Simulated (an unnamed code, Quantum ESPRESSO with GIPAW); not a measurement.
# Which form of K3YF6? 19F NMR of its polymorphs

All values are calculated: GIPAW with PBEsol, plane-wave PAW files from pslibrary 1.0.0 recipes, without spin-orbit coupling (Quantum ESPRESSO with GIPAW, a patched development version). Shifts follow from reference lines fitted to measured solids with this functional and these files. 19F: δ = (90.6 − σ) / 1.258, zero at CFCl3, fitted to 14 measured values, from BaF2, BaLiF3, CdF2, InF3, K3YF6, KF, LiF, MgF2 and NaF and others, with a scatter of 7.1 ppm r.m.s. (CaF2, LaF3 and ScF3 fall off this line, as semilocal functionals put their cations' empty d or f shells too low, and are left out), on σ without the shape term. Kinds of site that fitted badly were split off after the misses were seen, so the scatter is that of the points kept. Spans are on the shift scale, from tensors without the shape term.

Some cells are computed entries of the Materials Project and may be hypothetical forms.

2 structures of K3YF6 from crystal databases, some of which may be hypothetical or stable only far from ambient conditions:

| form | space group | atoms in the primitive cell | its edges (Å) | geometry | F sites |
| --- | --- | --- | --- | --- | --- |
| A | P2_1/c | 20 | 6.28, 6.57, 10.78 | atoms relaxed | bound to YK3 (4 atoms); bound to YK4 (4 atoms); bound to YK3 (4 atoms) |
| B | Fm-3m | 10 | 6.67, 6.67, 6.67 | atoms relaxed | bound to YK5 (6 atoms) |

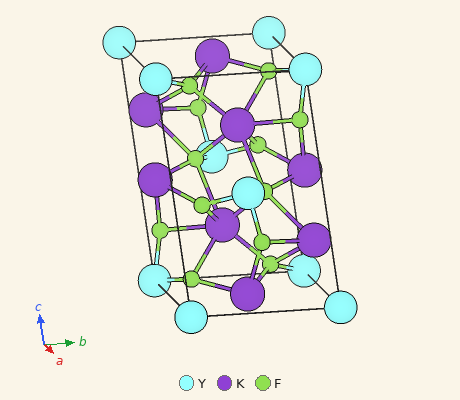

Form A (yttrium teal, potassium purple, fluorine green). Bonds to atoms that aren't drawn are left out. Some periodic images of atoms are drawn too.

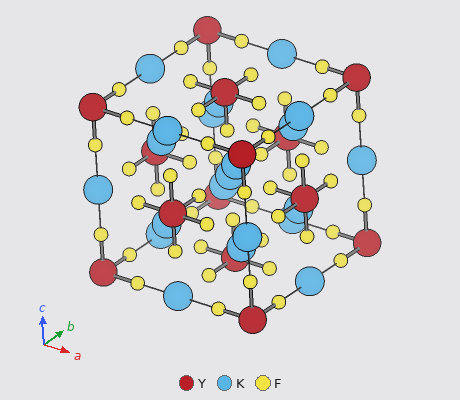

Form B (yttrium red, potassium blue, fluorine yellow). Some periodic images of atoms are drawn too.

One of them gives these 19F lines:

| δ_iso (ppm) | relative area | span (ppm) |
| --- | --- | --- |
| -81.1 | 1 | 175.4 |
| -83.2 | 1 | 190.8 |
| -90.5 | 1 | 185.8 |

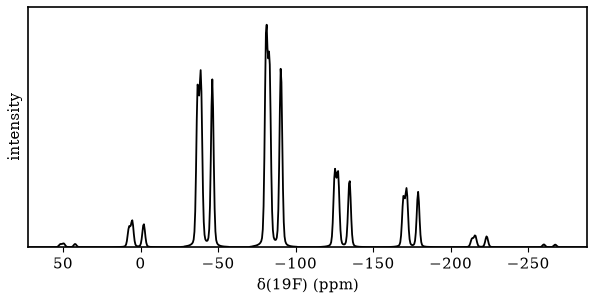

Simulated spectrum: 19F MAS at 25 kHz, 14.1 T (565.1 MHz), lines broadened by 2 ppm; rigid lattice, with dipolar and J couplings left out. Lines over 1.5 % of the strongest (ppm: area): 49.6: 0.02, 42.2: 0.02, 7.4: 0.09, 5.3: 0.12, -2.1: 0.11, -36.8: 0.70, -38.9: 0.78, -46.3: 0.77, -81.1: 1.00, -83.2: 0.83, -90.5: 0.86, -125.3: 0.34, -127.4: 0.33, -134.8: 0.32, -169.5: 0.22, -171.6: 0.26, -179.0: 0.26, -213.8: 0.04, -215.9: 0.05, -223.3: 0.05.

**Question.** Which form is it?

Form A (P2_1/c). The calculated lines of all forms:

```
form  δ_iso (ppm)  relative area  span (ppm)
   A        -81.1              1       175.4
   A        -83.2              1       190.8
   A        -90.5              1       185.8
   B       -103.7              1       204.4
```

What tells it apart: from B, the number of sites (3 against 1).

Wall times in the study that this comes from, which may hold more runs than are used here (PBEsol, K3YF6), on shared hosts:

| program | run | atoms | k-mesh | cutoff | hardware | wall time |
| --- | --- | --- | --- | --- | --- | --- |
| unnamed code | SCF and fields at the nuclei | 10 | 3×3×3 | 420 eV | 4 threads of Intel Xeon 6975P-C (Granite Rapids) | 0.84 s |
| unnamed code | SCF and fields at the nuclei | 20 | 4×3×2 | 420 eV | 8 threads of Arm Neoverse V2 | 2.7 s |

Each time is that of one step. Some steps read the files of earlier runs, which need not all be listed here.

[Logs are printed without paths, hosts, clocks, repeated set-up lines and the standing remarks that a program may print on its own settings, such as how far it seeks lower states.]

[Hosts, paths, dates, database ids (printed as entryN), source tags and the programs' standing remarks are cut or masked in the printed files.]

[This study's Quantum ESPRESSO runs used a patched development version (8.0dev).]
